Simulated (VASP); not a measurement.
# Ta2Se under strain, part 2 of 4

Aim: follow the pressure of Ta2Se through compression, expansion and shear. All runs use PBEsol. Left out of this account: 1 further run (fields: a reference on another mesh). The start is a cell from a database of measured crystal structures.

VASP 6.6.1; PBEsol; plane waves and PAW (Ta_pv, Se).

Still holding for the runs below: The k-mesh is coarse for a metal. Spin-orbit coupling is off here; with elements this heavy it splits and shifts levels by tenths of an eV or more.

So far, pressure (GPa): step 2 (bands, cell as listed) -2.66.

### 3. Bands, volume times 1.04

The cell is expanded evenly, with fractional positions held.

INCAR

```
SYSTEM = Ta2Se
PREC = Accurate
ENCUT = 400
EDIFF = 1E-06
NELM = 100
ISMEAR = -1
SIGMA = 0.05
LREAL = .FALSE.
ALGO = Normal
GGA = PS
NBANDS = 44
LASPH = .TRUE.
LORBIT = 11
LWAVE = .FALSE.
LCHARG = .FALSE.
KPAR = 4
```

POSCAR

```
Ta2Se
1.0
    3.4194129879      0.0000000000      0.0000000000
    0.0000000000      3.4194129879      0.0000000000
    0.0000000000      0.0000000000      9.9613832584
Ta Se
4 2
Direct
    0.5000000000      0.0000000000      0.7553000000
    0.0000000000      0.5000000000      0.2447000000
    0.5000000000      0.0000000000      0.0776000000
    0.0000000000      0.5000000000      0.9224000000
    0.5000000000      0.0000000000      0.3665000000
    0.0000000000      0.5000000000      0.6335000000
```

KPOINTS

```
Automatic mesh
0
Gamma
9 9 3
0 0 0
```

KPOINTS_OPT

```
Line mode
16
Line-mode
Reciprocal
  0.00000000   0.00000000   0.00000000 GAMMA
  0.00000000   0.50000000   0.00000000 X

  0.00000000   0.50000000   0.00000000 X
  0.50000000   0.50000000   0.00000000 M

  0.50000000   0.50000000   0.00000000 M
  0.00000000   0.00000000   0.00000000 GAMMA

  0.00000000   0.00000000   0.00000000 GAMMA
  0.00000000   0.00000000   0.50000000 Z

  0.00000000   0.00000000   0.50000000 Z
  0.00000000   0.50000000   0.50000000 R

  0.00000000   0.50000000   0.50000000 R
  0.50000000   0.50000000   0.50000000 A

  0.50000000   0.50000000   0.50000000 A
  0.00000000   0.00000000   0.50000000 Z

  0.00000000   0.50000000   0.00000000 X
  0.00000000   0.50000000   0.50000000 R

  0.50000000   0.50000000   0.00000000 M
  0.50000000   0.50000000   0.50000000 A
```

The projector-augmented-wave data sets are Ta_pv and Se (PBE family, release 64).

The run is started by

```
> mpirun -np 4 vasp_std
```

The program printed:

```text
[banner, memory and clock lines left out]
running    4 mpi-ranks, on    1 nodes
 distrk:  each k-point on    1 cores,    4 groups
 distr:  one band on    1 cores,    1 groups

 POSCAR found type information on POSCAR TaSe
 POSCAR found :  2 types and       6 ions
 [... a notice as in an earlier step ...]

 LDA part: xc-table for (Slater+PW92), standard interpolation
 POSCAR, INCAR and KPOINTS ok, starting setup
 FFT: planning ... GRIDC
 FFT: planning ... GRID_SOFT
 FFT: planning ... GRID
 WAVECAR not read
 entering main loop
       N       E                     dE             d eps       ncg     rms          rms(c)
DAV:   1     0.451783649028E+03    0.45178E+03   -0.25294E+04  2640   0.104E+03
DAV:   2    -0.423115782242E+02   -0.49410E+03   -0.47579E+03  2992   0.335E+02
DAV:   3    -0.643416930531E+02   -0.22030E+02   -0.21487E+02  3256   0.677E+01
DAV:   4    -0.647034847463E+02   -0.36179E+00   -0.35982E+00  3032   0.854E+00
DAV:   5    -0.647073858609E+02   -0.39011E-02   -0.38996E-02  3076   0.863E-01    0.276E+01
DAV:   6    -0.619956051894E+02    0.27118E+01   -0.12919E+01  3128   0.226E+01    0.131E+01
DAV:   7    -0.615259230508E+02    0.46968E+00   -0.91045E+00  3280   0.119E+01    0.784E+00
DAV:   8    -0.606115223994E+02    0.91440E+00   -0.26840E+00  3076   0.967E+00    0.101E+00
DAV:   9    -0.606217648974E+02   -0.10242E-01   -0.18808E-01  3024   0.203E+00    0.569E-01
DAV:  10    -0.606205727778E+02    0.11921E-02   -0.62777E-03  3172   0.414E-01    0.203E-01
DAV:  11    -0.606202414941E+02    0.33128E-03   -0.14192E-03  3304   0.181E-01    0.986E-02
DAV:  12    -0.606202170529E+02    0.24441E-04   -0.23081E-04  3020   0.825E-02    0.245E-02
DAV:  13    -0.606202160846E+02    0.96825E-06   -0.23213E-05  3004   0.252E-02    0.165E-02
DAV:  14    -0.606202138478E+02    0.22368E-05   -0.62586E-06  2996   0.128E-02    0.222E-03
DAV:  15    -0.606202137922E+02    0.55638E-07   -0.69679E-07  1488   0.461E-03
   1 F= -.60620214E+02 E0= -.60605101E+02  d E =-.302247E-01
 Start KPOINTS_OPT (optional k-point list driver)
k-point batch [1-30\144]
       N       E                     dE             ncg
DAV:   1    -0.377602332124E+04   -0.38274E+05     2664
DAV:   2    -0.187382960233E+05   -0.14962E+05     3016
DAV:   3    -0.194219499146E+05   -0.68365E+03     3280
DAV:   4    -0.194346675062E+05   -0.12718E+02     3084
DAV:   5    -0.194348347834E+05   -0.16728E+00     3040
DAV:   6    -0.194348391952E+05   -0.44118E-02     3152
DAV:   7    -0.194348392981E+05   -0.10284E-03     3124
DAV:   8    -0.194348393009E+05   -0.27852E-05     2492
DAV:   9    -0.194348393010E+05   -0.14724E-06     1820
[...]
k-point batch [121-144\144]
       N       E                     dE             ncg
DAV:   1     0.556655738495E+04   -0.47180E+05     2144
DAV:   2    -0.610577224057E+04   -0.11672E+05     2400
DAV:   3    -0.661827811437E+04   -0.51251E+03     2524
DAV:   4    -0.662688938320E+04   -0.86113E+01     2580
DAV:   5    -0.662697573001E+04   -0.86347E-01     2548
DAV:   6    -0.662697732747E+04   -0.15975E-02     2584
DAV:   7    -0.662697737042E+04   -0.42943E-04     2576
DAV:   8    -0.662697737143E+04   -0.10094E-05     2000
DAV:   9    -0.662697737153E+04   -0.99600E-07     1436
```

Wall time 72 s (4 MPI ranks of Intel Xeon Platinum 8375C at 2.90GHz (Ice Lake), shared host); peak memory 1.1 GiB.

OUTCAR, selected parts (step 3):

```text
  LATTYP: Found a simple tetragonal cell.
 ALAT       =     3.4194129879
 C/A-ratio  =     2.9131851852

 Found     30 irreducible k-points:

   dimension x,y,z NGX =    24 NGY =   24 NGZ =   70
   dimension x,y,z NGXF=    48 NGYF=   48 NGZF=  140

   ENCUT  =  400.0 eV  29.40 Ry    5.42 a.u.   5.58  5.58 16.24*2*pi/ulx,y,z

   NELECT =      56.0000    total number of electrons

 E-fermi :   5.9260

 k-point     1 :       0.0000    0.0000    0.0000
  band No.  band energies     occupation
    ...
     22       2.8760      2.00000
     23       3.3740      2.00000
     24       3.3740      2.00000
     25       4.8001      2.00000
     26       5.8082      1.82690
     27       6.1030      0.05646
     28       6.1030      0.05646
     29       6.2934      0.00129
     30       6.2934      0.00129
     31       6.5719      0.00000
    ...

 k-point     2 :       0.1111    0.0000    0.0000
  band No.  band energies     occupation
    ...
     24       3.5705      2.00000
     25       4.9734      2.00000
     26       5.6529      1.99155
     27       5.6776      1.98620
     28       5.9225      1.03535
     29       6.0235      0.24935
     30       6.2187      0.00572
     31       6.5961      0.00000
     32       7.3579      0.00000
     33       7.4893      0.00000
    ...

  Total       -6.5528199     -6.5528199     -5.8978375      0.0000000      0.0000000     -0.0000000
  in kB      -90.1396880    -90.1396880    -81.1298400      0.0000000      0.0000000     -0.0000000
  external PRESSURE =     -87.1364054 kB  Pullay stress =       0.0000000 kB

  energy-cutoff  :      400.00
  volume of cell :      116.47
      direct lattice vectors                 reciprocal lattice vectors
     3.419412988  0.000000000  0.000000000     0.292447857  0.000000000  0.000000000
     0.000000000  3.419412988  0.000000000     0.000000000  0.292447857  0.000000000
     0.000000000  0.000000000  9.961383258     0.000000000  0.000000000  0.100387664

 POSITION                                       TOTAL-FORCE (eV/Angst)
 -----------------------------------------------------------------------------------
      1.70971      0.00000      7.52383         0.000000      0.000000      0.394991
      0.00000      1.70971      2.43755         0.000000      0.000000     -0.394991
      1.70971      0.00000      0.77300        -0.000000      0.000000     -0.097495
      0.00000      1.70971      9.18838         0.000000      0.000000      0.097495
      1.70971      0.00000      3.65085         0.000000      0.000000     -0.472123
      0.00000      1.70971      6.31054         0.000000      0.000000      0.472123
 -----------------------------------------------------------------------------------
    total drift:                                0.000000      0.000000      0.000000

  FREE ENERGIE OF THE ION-ELECTRON SYSTEM (eV)
  ---------------------------------------------------
  free  energy   TOTEN  =       -60.6202137922 eV

  energy  without entropy=      -60.5899891347  energy(sigma->0) =      -60.60510146

 total charge
# of ion       s       p       d       tot
------------------------------------------
    1        0.311   6.141   2.342   8.795
    2        0.311   6.141   2.342   8.795
    3        0.344   6.165   2.349   8.858
    4        0.344   6.165   2.349   8.858
    5        1.467   2.333   0.068   3.867
    6        1.467   2.333   0.068   3.867
--------------------------------------------------
tot          4.243  29.278   9.520  43.040

[... 4 parts as in an earlier step ...]

[... 6 further parts left out ...]
```

This step gave:

| Item | Value |
| --- | --- |
| free energy (TOTEN) | -60.6202 eV |
| energy at zero smearing | -60.6051 eV |
| Fermi energy | 5.926 eV |
| pressure | -8.714 GPa |

The electronic bands at the labelled points (eV, zero at the Fermi level; # counts the bands kept):

```csv
point,#11,#12,#13,#14,#15,#16,#17,#18
Γ,-1.13,-0.12,0.18,0.18,0.37,0.37,0.65,1.17
X,-1.31,-1.31,-1.19,-1.19,0.53,0.53,1.20,1.20
M,-1.81,-1.81,-0.45,-0.45,1.23,1.23,2.59,2.59
Γ,-1.13,-0.12,0.18,0.18,0.37,0.37,0.65,1.17
Z,-1.08,-0.12,0.18,0.18,0.35,0.35,0.64,0.77
R,-1.35,-1.35,-0.99,-0.99,0.71,0.71,1.42,1.42
A,-1.81,-1.81,-0.43,-0.43,0.68,0.68,2.67,2.67
Z,-1.08,-0.12,0.18,0.18,0.35,0.35,0.64,0.77
jump to X,-1.31,-1.31,-1.19,-1.19,0.53,0.53,1.20,1.20
R,-1.35,-1.35,-0.99,-0.99,0.71,0.71,1.42,1.42
jump to M,-1.81,-1.81,-0.45,-0.45,1.23,1.23,2.59,2.59
A,-1.81,-1.81,-0.43,-0.43,0.68,0.68,2.67,2.67
```

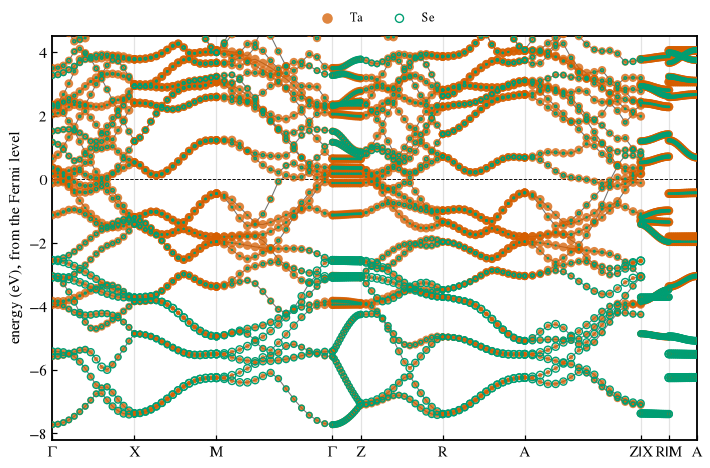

Electronic bands along the path; dots are coloured as in the legend, and their area grows with the weight.

Force by atom:

```csv
atom,x (eV/Å),y (eV/Å),z (eV/Å),size
Ta1,0.000,0.000,0.395,0.395
Ta2,0.000,0.000,-0.395,0.395
Ta3,0.000,0.000,-0.097,0.097
Ta4,0.000,0.000,0.097,0.097
Se5,0.000,0.000,-0.472,0.472
Se6,0.000,0.000,0.472,0.472
```

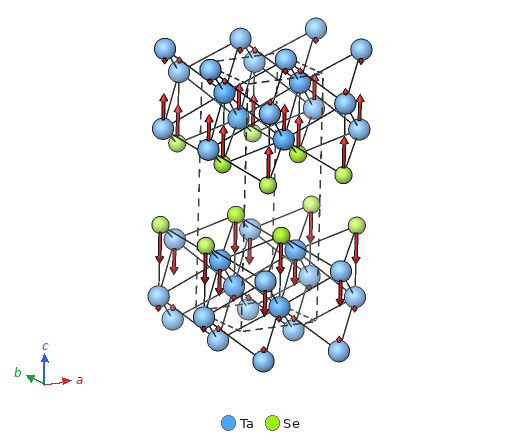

Force as arrows, the longest 0.472 eV/Å. Some periodic images of atoms are drawn too.

 The pressure is -8.71 GPa.

### 4. Bands, volume times 1.08

The cell is expanded evenly, with fractional positions held.

INCAR is that of step 3.

Edit POSCAR of step 3 so:

```diff
@@ -2,5 +2,5 @@
 1.0
-    3.4194129879      0.0000000000      0.0000000000
-    0.0000000000      3.4194129879      0.0000000000
-    0.0000000000      0.0000000000      9.9613832584
+    3.4627012920      0.0000000000      0.0000000000
+    0.0000000000      3.4627012920      0.0000000000
+    0.0000000000      0.0000000000     10.0874901046
 Ta Se
```

KPOINTS is that of step 3.

KPOINTS_OPT is that of step 3.

The run is started by

```
> mpirun -np 4 vasp_std
```

The program printed:

```text
[... set-up lines as in an earlier step ...]
 entering main loop
       N       E                     dE             d eps       ncg     rms          rms(c)
DAV:   1     0.452151585707E+03    0.45215E+03   -0.25438E+04  2648   0.103E+03
DAV:   2    -0.418388619846E+02   -0.49399E+03   -0.47562E+03  3008   0.332E+02
DAV:   3    -0.640199324402E+02   -0.22181E+02   -0.21625E+02  3232   0.671E+01
DAV:   4    -0.644002429424E+02   -0.38031E+00   -0.37822E+00  3124   0.871E+00
DAV:   5    -0.644045482409E+02   -0.43053E-02   -0.43030E-02  3072   0.885E-01    0.258E+01
DAV:   6    -0.617190614200E+02    0.26855E+01   -0.13036E+01  3108   0.218E+01    0.121E+01
DAV:   7    -0.612026347499E+02    0.51643E+00   -0.90207E+00  3308   0.115E+01    0.740E+00
DAV:   8    -0.602995099382E+02    0.90312E+00   -0.25818E+00  3068   0.909E+00    0.103E+00
DAV:   9    -0.603098921190E+02   -0.10382E-01   -0.18304E-01  3024   0.196E+00    0.620E-01
DAV:  10    -0.603081121021E+02    0.17800E-02   -0.81202E-03  3140   0.475E-01    0.190E-01
DAV:  11    -0.603077940855E+02    0.31802E-03   -0.18337E-03  3300   0.199E-01    0.976E-02
DAV:  12    -0.603077671145E+02    0.26971E-04   -0.20558E-04  2956   0.745E-02    0.290E-02
DAV:  13    -0.603077713962E+02   -0.42817E-05   -0.19387E-05  2980   0.214E-02    0.135E-02
DAV:  14    -0.603077691490E+02    0.22472E-05   -0.76675E-06  3116   0.128E-02    0.271E-03
DAV:  15    -0.603077687829E+02    0.36606E-06   -0.11565E-06  1564   0.548E-03
   1 F= -.60307769E+02 E0= -.60291949E+02  d E =-.316402E-01
 Start KPOINTS_OPT (optional k-point list driver)
k-point batch [1-30\144]
       N       E                     dE             ncg
DAV:   1    -0.447834240921E+04   -0.38468E+05     2656
DAV:   2    -0.192721231914E+05   -0.14794E+05     3012
DAV:   3    -0.199542989172E+05   -0.68218E+03     3232
DAV:   4    -0.199676355259E+05   -0.13337E+02     3144
DAV:   5    -0.199678161191E+05   -0.18059E+00     3072
DAV:   6    -0.199678210415E+05   -0.49225E-02     3188
DAV:   7    -0.199678211995E+05   -0.15801E-03     3140
DAV:   8    -0.199678212033E+05   -0.38187E-05     2520
DAV:   9    -0.199678212036E+05   -0.20984E-06     1788
[...]
k-point batch [121-144\144]
       N       E                     dE             ncg
DAV:   1     0.477883475937E+04   -0.47660E+05     2144
DAV:   2    -0.687669349166E+04   -0.11656E+05     2396
DAV:   3    -0.740217482656E+04   -0.52548E+03     2576
DAV:   4    -0.741115736446E+04   -0.89825E+01     2544
DAV:   5    -0.741125762908E+04   -0.10026E+00     2548
DAV:   6    -0.741125932108E+04   -0.16920E-02     2572
DAV:   7    -0.741125936231E+04   -0.41226E-04     2564
DAV:   8    -0.741125936349E+04   -0.11814E-05     2020
DAV:   9    -0.741125936361E+04   -0.12075E-06     1528
```

Elapsed: 79 s, on 4 MPI ranks; peak memory 1.1 GiB.

OUTCAR, selected parts (step 4):

```text
  LATTYP: Found a simple tetragonal cell.
 ALAT       =     3.4627012920
 C/A-ratio  =     2.9131851852

 Found     30 irreducible k-points:

   ENCUT  =  400.0 eV  29.40 Ry    5.42 a.u.   5.65  5.65 16.45*2*pi/ulx,y,z

   NELECT =      56.0000    total number of electrons

 E-fermi :   5.5820

 k-point     1 :       0.0000    0.0000    0.0000
  band No.  band energies     occupation
    ...
     22       2.7090      2.00000
     23       3.0730      2.00000
     24       3.0730      2.00000
     25       4.5628      2.00000
     26       5.4810      1.76608
     27       5.7653      0.04995
     28       5.7653      0.04995
     29       5.9296      0.00191
     30       5.9296      0.00191
     31       6.2074      0.00001
    ...

 k-point     2 :       0.1111    0.0000    0.0000
  band No.  band energies     occupation
    ...
     24       3.3222      2.00000
     25       4.7091      2.00000
     26       5.3377      1.98503
     27       5.3512      1.98041
     28       5.5612      1.20504
     29       5.6812      0.24200
     30       5.8765      0.00553
     31       6.2099      0.00001
     32       6.9535      0.00000
     33       7.0621      0.00000
    ...

  Total      -10.7167838    -10.7167838     -9.3940946      0.0000000      0.0000000      0.0000000
  in kB     -141.9586542   -141.9586542   -124.4378027      0.0000000      0.0000000      0.0000000
  external PRESSURE =    -136.1183704 kB  Pullay stress =       0.0000000 kB

  energy-cutoff  :      400.00
  volume of cell :      120.95
      direct lattice vectors                 reciprocal lattice vectors
     3.462701292  0.000000000  0.000000000     0.288791875  0.000000000  0.000000000
     0.000000000  3.462701292  0.000000000     0.000000000  0.288791875  0.000000000
     0.000000000  0.000000000 10.087490105     0.000000000  0.000000000  0.099132687

 POSITION                                       TOTAL-FORCE (eV/Angst)
 -----------------------------------------------------------------------------------
      1.73135      0.00000      7.61908        -0.000000      0.000000      0.553305
      0.00000      1.73135      2.46841         0.000000      0.000000     -0.553305
      1.73135      0.00000      0.78279         0.000000      0.000000     -0.063285
      0.00000      1.73135      9.30470        -0.000000      0.000000      0.063285
      1.73135      0.00000      3.69707         0.000000      0.000000     -0.783978
      0.00000      1.73135      6.39042         0.000000     -0.000000      0.783978
 -----------------------------------------------------------------------------------
    total drift:                                0.000000      0.000000      0.000000

  FREE ENERGIE OF THE ION-ELECTRON SYSTEM (eV)
  ---------------------------------------------------
  free  energy   TOTEN  =       -60.3077687829 eV

  energy  without entropy=      -60.2761285658  energy(sigma->0) =      -60.29194867

 total charge
# of ion       s       p       d       tot
------------------------------------------
    1        0.305   6.129   2.300   8.733
    2        0.305   6.129   2.300   8.733
    3        0.336   6.153   2.306   8.794
    4        0.336   6.153   2.306   8.794
    5        1.467   2.312   0.062   3.841
    6        1.467   2.312   0.062   3.841
--------------------------------------------------
tot          4.216  29.186   9.336  42.737

[... 5 parts as in an earlier step ...]

[... 6 further parts left out ...]
```

Numbers from this step:

| Property | Result |
| --- | --- |
| free energy (TOTEN) | -60.3078 eV |
| energy at zero smearing | -60.2919 eV |
| Fermi energy | 5.582 eV |
| pressure | -13.61 GPa |

Electronic bands along the path, in eV, zero at the Fermi level; # counts the bands kept:

```csv
point,#11,#12,#13,#14,#15,#16,#17,#18
Γ,-1.02,-0.10,0.18,0.18,0.35,0.35,0.63,1.10
X,-1.24,-1.24,-1.16,-1.16,0.50,0.50,1.15,1.15
M,-1.73,-1.73,-0.51,-0.51,1.18,1.18,2.45,2.45
Γ,-1.02,-0.10,0.18,0.18,0.35,0.35,0.63,1.10
Z,-0.98,-0.10,0.18,0.18,0.34,0.34,0.62,0.68
R,-1.27,-1.27,-0.96,-0.96,0.68,0.68,1.35,1.35
A,-1.72,-1.72,-0.48,-0.48,0.65,0.65,2.53,2.53
Z,-0.98,-0.10,0.18,0.18,0.34,0.34,0.62,0.68
jump to X,-1.24,-1.24,-1.16,-1.16,0.50,0.50,1.15,1.15
R,-1.27,-1.27,-0.96,-0.96,0.68,0.68,1.35,1.35
jump to M,-1.73,-1.73,-0.51,-0.51,1.18,1.18,2.45,2.45
A,-1.72,-1.72,-0.48,-0.48,0.65,0.65,2.53,2.53
```

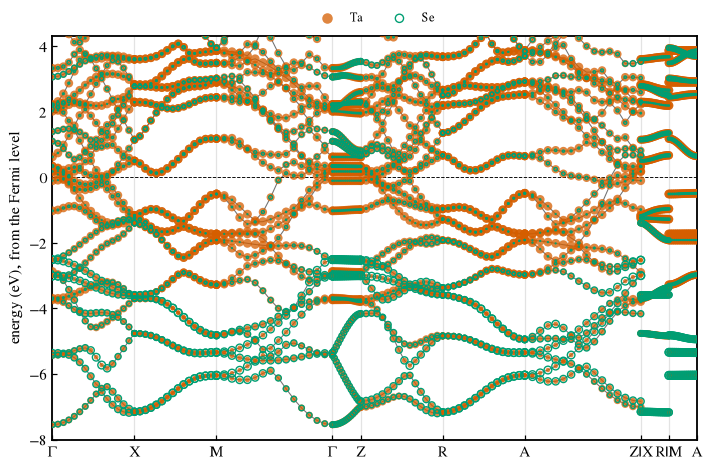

Electronic bands along the path; dots are coloured as in the legend, and their area grows with the weight.

Force by atom:

```csv
atom,x (eV/Å),y (eV/Å),z (eV/Å),size
Ta1,0.000,0.000,0.553,0.553
Ta2,0.000,0.000,-0.553,0.553
Ta3,0.000,0.000,-0.063,0.063
Ta4,0.000,0.000,0.063,0.063
Se5,0.000,0.000,-0.784,0.784
Se6,0.000,0.000,0.784,0.784
```

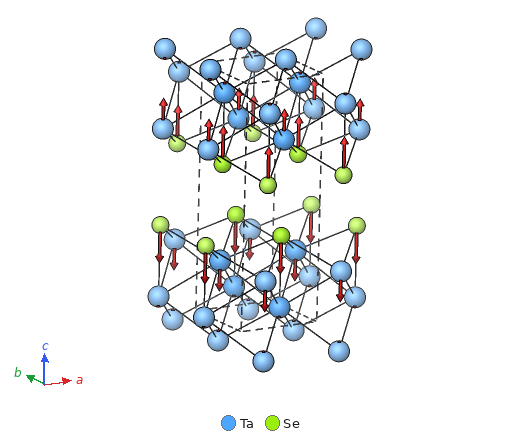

Force as arrows, the longest 0.784 eV/Å. Some periodic images of atoms are drawn too.

 The pressure is -13.61 GPa.

[end of part 2 of 4]

[Lines on the potential files, build, host, timing and source positions are cut from VASP's logs without a mark.]

[Logs are printed without paths, hosts, clocks, repeated set-up lines and the standing remarks that a program may print on its own settings, such as how far it seeks lower states.]

[Hosts, paths, dates, database ids (printed as entryN), source tags and the programs' standing remarks are cut or masked in the printed files.]

[A measured line is paired with the nearest computed mode of its activity, which favours agreement.]

[In band tables of VASP the shares of atoms and orbitals are scaled to a sum of 1 inside the atoms' spheres.]
